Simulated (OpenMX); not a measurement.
```
Hf
1.0
     4.44000    0.00000    0.00000
     0.00000    4.44000    0.00000
     0.00000    0.00000    4.44000
Hf
4
Cartesian
  0.0000 0.0000 0.0000
  0.0000 2.2200 2.2200
  2.2200 0.0000 2.2200
  2.2200 2.2200 0.0000
```

Space group Fm-3m; computed pressure about −6 GPa in this cell.

Theory: OpenMX Kohn-Sham DFT of a periodic cell, LDA, OpenMX 2013 LDA set (OpenMX).

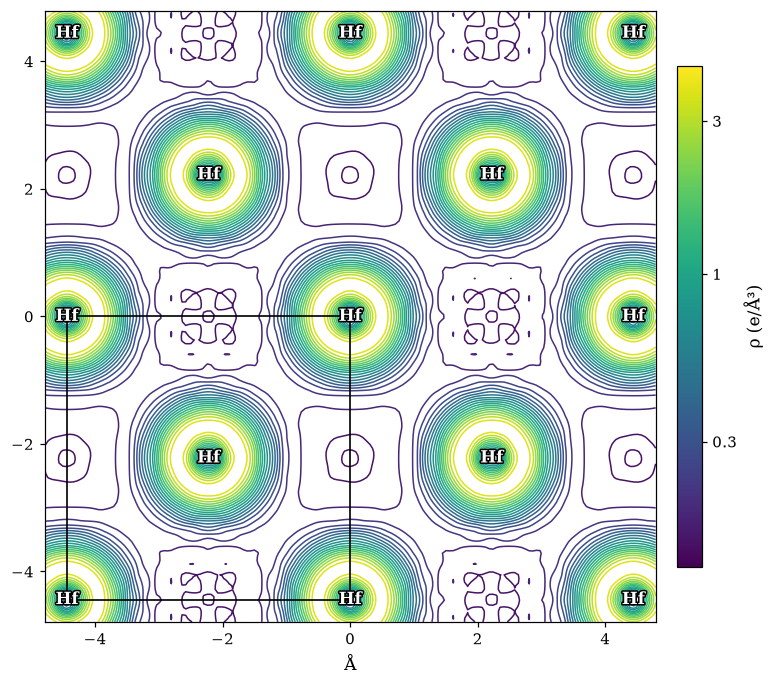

Hf. Valence pseudo-density on the (010) plane of the conventional cell.

The density is the valence pseudo-density of a pseudopotential calculation; it isn't the true density close to the nuclei.

Question: Describe what can be read from this map.

Answer:
- Atoms in the plane: Hf.
- Hf–Hf (3.14 Å): the density is about 0.19 e/Å³ at the midpoint.
- Between the atoms the lowest density in this plane is 0.12 e/Å³.

The OpenMX run behind this (4 atoms in its input) took 3.8 min on one thread of Arm Neoverse V2. The host was shared with other jobs.
